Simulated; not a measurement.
## A series of single points on TaRu

System: TaRu (Pm-3m, 2 atoms in the cell).
Method: DFT, PBEsol, PAW with the program's default frozen-core files, scalar-relativistic; elastic constants from stresses of strained cells, no spin polarisation.

The 7 runs differ only in the geometry, by an even scaling of the cell at fixed fractional positions. The structure derives from an entry of the Crystallography Open Database.

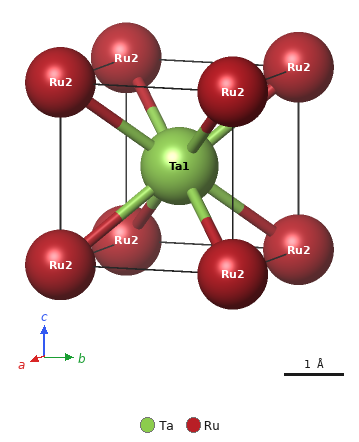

Figure 1. The structure of run 4 (ball-and-stick view of the cell of the calculation, seen slightly off an axis; atoms are numbered from 1 in the order of the input).

**Input of run 4**
```yaml
crystal:
  lattice:
    - [3.12583924879, 0.0, 0.0]
    - [0.0, 3.12583924879, 0.0]
    - [0.0, 0.0, 3.12583924879]
  atoms:
    - { symbol: Ta, position: [0.5, 0.5, 0.5] }
    - { symbol: Ru, position: [0.0, 0.0, 0.0] }
kpoints:
  mp_grid: { grid: [16, 16, 16] }
scf:
  occupations: { method: fermi_dirac, width: 0.1 }
hamiltonian:
  xc: pbesol
  pseudopotentials: { kind: paw }
elastic:
  mode: relaxed_ion
  stencil: two_point
  amplitude: 0.005
```

Command:
```bash
dft run input.yaml --threads 1 --pin off --max-ram 3072MiB --backend cpu --events-out ev --progress --plain --runs-dir out
```

Lattice vectors (Å) and fractional positions of run 4:
```
   3.125839    0.000000    0.000000
   0.000000    3.125839    0.000000
   0.000000    0.000000    3.125839
Ta  0.500000  0.500000  0.500000
Ru  0.000000  0.000000  0.000000
```

Run 5 differs from it as follows:
```diff
-    - [3.12583924879, 0.0, 0.0]
-    - [0.0, 3.12583924879, 0.0]
-    - [0.0, 0.0, 3.12583924879]
+    - [3.13321826815, 0.0, 0.0]
+    - [0.0, 3.13321826815, 0.0]
+    - [0.0, 0.0, 3.13321826815]
```

**Results, with one run withheld**

```tsv
run	volume per atom (Å³)	free energy per atom, from the lowest run given (meV)	pressure (GPa)
1	14.739	33.74	15.00
2	14.969	15.81	9.99
3	15.115	8.09	7.02
4	15.271	2.73	4.00
5	15.379	?	?
6	15.436	0.17	0.99
7	15.492	0.00	0.00
```

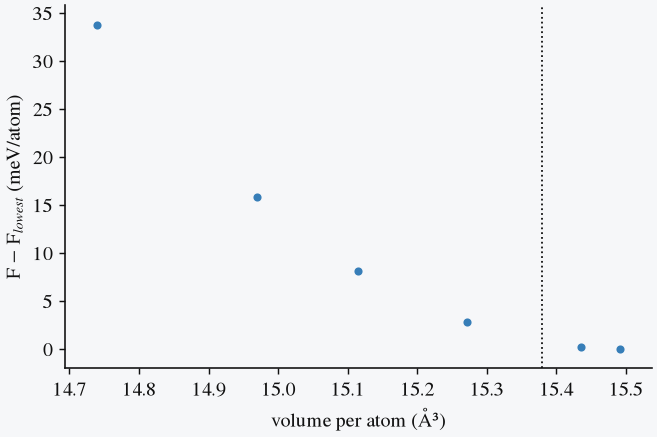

Figure 2. Free energy per atom of the runs given; the dotted line marks run 5.

Fit the runs given and predict run 5.

A cubic polynomial in V^(−2/3) (the Birch–Murnaghan form), fitted to the 6 runs given, misses them by at most 0.01 meV per atom. With x = V^(−2/3) − 0.16321 Å⁻², it reads F = 5.9968 + 5221.1 x + 1.1424e+06 x² + 2.9411e+06 x³ (meV per atom). At run 5 it gives 0.71 meV per atom, and the run itself gives 0.70. The slope of the fit gives a pressure −dF/dV of 2.02 GPa there, and the run prints 2.00 GPa. The fit has no minimum inside this range.

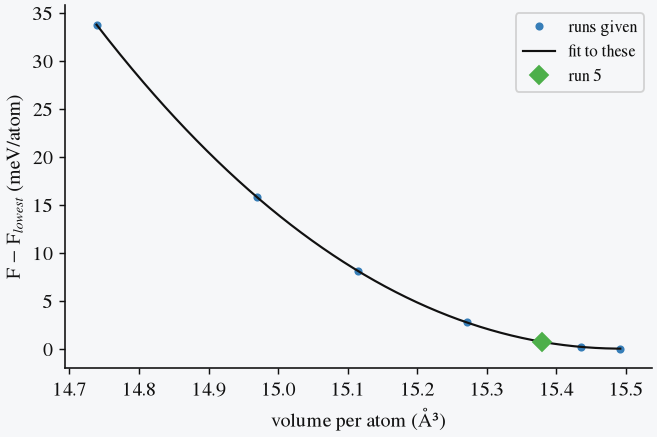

Figure 3. The fit and the withheld run.

**Output, shortened to warnings, some set-up lines, iterations and results (run 5)**
```
Basis set: ecut = 420 eV, 619 PW (Γ), exchange–correlation on 48×48×48 points (8 copies of the dense FFT grid, shifted against one another)
Symmetry: 48 space group operations
k-points: 165 of 4096
Initial density: superposition of atomic densities (neutral atoms: chi_scale 0, normalization atom), corrected by the library's trained network
[...]
SCF iter   1: F=—  HF=-15623.573080 eV  |F-HF|=—  |Δ(HF+E_count)|=         —  Δρ=1.39e-2  dr2=8.75e-2  ethr=1.77e-3  ⟨swp⟩=5.1  Hψ=13402  notcnv=0
SCF iter   2: F=—  HF=-15623.567927 eV  |F-HF|=—  |Δ(HF+E_count)|=   5.15e-3  Δρ=8.64e-3  dr2=3.90e-2  ethr=3.02e-4  ⟨swp⟩=1.0  Hψ=4455  notcnv=0
SCF iter   3: F=—  HF=-15623.563942 eV  |F-HF|=—  |Δ(HF+E_count)|=   3.99e-3  Δρ=1.73e-3  dr2=1.11e-3  ethr=1.34e-4  ⟨swp⟩=1.0  Hψ=3142  notcnv=0
SCF iter   4: F=—  HF=-15623.563767 eV  |F-HF|=—  |Δ(HF+E_count)|=   1.75e-4  Δρ=3.02e-4  dr2=1.15e-5  ethr=3.82e-6  ⟨swp⟩=2.2  Hψ=5088  notcnv=0
SCF iter   5: F=—  HF=-15623.563764 eV  |F-HF|=—  |Δ(HF+E_count)|=   3.19e-6  Δρ=2.95e-5  dr2=3.17e-7  ethr=3.98e-8  ⟨swp⟩=2.9  Hψ=6273  notcnv=0
[... 33 lines ...]
SCF iter   3: F=—  HF=-15623.563539 eV  |F-HF|=—  |Δ(HF+E_count)|=   9.68e-8  Δρ=8.49e-6  dr2=1.44e-9  ethr=5.56e-11  ⟨swp⟩=1.0  Hψ=12557  notcnv=0
SCF iter   4: F=—  HF=-15623.563539 eV  |F-HF|=—  |Δ(HF+E_count)|=   4.73e-9  Δρ=7.68e-7  dr2=2.89e-11  ethr=4.95e-12  ⟨swp⟩=2.2  Hψ=21487  notcnv=0
SCF iter   5: F=—  HF=-15623.563539 eV  |F-HF|=—  |Δ(HF+E_count)|=  3.46e-11  Δρ=1.42e-7  dr2=1.12e-12  ethr=9.97e-14 (applied; sched 1.00e-12)  ⟨swp⟩=2.3  Hψ=19479  notcnv=0
SCF iter   6: F=-15623.563539 eV  HF=-15623.563539 eV  |F-HF|=0.00e0  |Δ(HF+E_count)|=  9.09e-12  Δρ=1.44e-8  dr2=3.73e-14  ethr=1.00e-12  ⟨swp⟩=4.8  Hψ=46293  notcnv=0
SCF 5 converged in 6 iterations: F = -15623.563539 eV  dr2 = 3.73e-14
SCF converged after 9 iterations
Free energy (F): -15623.563762 eV
Harris-Foulkes:  -15623.563762 eV  (|F-HF|=1.82e-12)
Internal energy: -15623.474552 eV  (E = F + TS)
E sigma→0 (E₀):  -15623.519157 eV
Entropy (-TS):   -0.089210 eV (-44.605 meV/atom)
Fermi energy:    22.210979 eV
--- Per-component energies (eV) ---
  E_band       = -156.594538
  E_kinetic    = 882.549031
  E_local      = -1883.698379  (includes V_loc(G=0)·N_el)
  E_nonlocal   = 362.504890
  E_hartree    = 631.933797
  E_xc         = -407.364815
  E_vxc        = -443.664919  (∫ρ·V_xc dr)
  E_paw        = -11672.347928  (= ΣΔE_a)
  E_vpaw       = -338.152663  (= ΣTr[D̂ρ^β])
  E_aug_tail   = -0.000091  (compensation charges beyond the density's cutoff)
  E_ewald      = -3537.517999
  E_core_change = 0.466942  (= ΣΔE_core)
  E_smearing   = -0.089210  (= −TS)
  E_closure    = -0.000000  (closes the sum)
  Σ components = -15623.563762   (vs F -15623.563762, Δ=0.00e0)
--- Forces (eV/Å), atoms counted from 1 ---
  atom   1  Ta     0.00000000    -0.00000000     0.00000000
  atom   2  Ru    -0.00000000    -0.00000000    -0.00000000
  max |Σ_I F_I| component: 2.35e-29 eV/Å
--- Stress (GPa, compression-positive) ---
        2.000556       0.000000       0.000000
       -0.000000       2.000556       0.000000
        0.000000       0.000000       2.000556
  P = ⅓ Tr σ = 2.0006 GPa (20.006 kbar)
--- Elastic constants: 2 strain directions × 2 members + reference (group order 48) ---
  dense FFT box of the reference and of every strained cell: 24×24×24
  strains applied: 11, 23; error gains: componentwise 1.00 (the most a stress slope's error grows in a printed constant), spectral 1.73 (1 for all six strains in a standard setting)
  C = ∂σ_k/∂η_j (tension-positive GPa; Voigt order 11 22 33 23 13 12):
       170.665    333.287    333.287     -0.000     -0.000     -0.000
       333.287    170.665    333.287     -0.000     -0.000     -0.000
       333.287    333.287    170.665     -0.000     -0.000     -0.000
         0.000     -0.000     -0.000     91.860      0.000      0.000
         0.000      0.000     -0.000      0.000     91.860      0.000
         0.000     -0.000      0.000      0.000     -0.000     91.860
  reference stress σ⁰ (GPa):     -2.001     -2.001     -2.001     -0.000     -0.000      0.000
  C* (energy form; C + prestress term) asymmetry max|C*_kj − C*_jk| = 1.705e-13 GPa — a small one proves nothing (zero by symmetry where the batch's group is 432, −43m or m−3m); a large one is finite-difference/SCF noise where every solve meets its electron count
  moduli (Voigt/Reuss/Hill, GPa): K = 279.08/279.08/279.08   G = 22.59/620.24/321.42   E = 696.76   ν = 0.084
  mechanically stable: NO (min eigenvalue of sym C = -162.62 GPa)
[...]
```

Notes: Spin–orbit coupling is left out, which matters for Ta.

Cost: 7 timed runs behind this (PBEsol elastic-constant; inputs of 2 atoms) needed 58 to 62 s of wall time each (median 59 s), on one thread of Arm Neoverse V2. The hosts were shared, and the program was a development build.
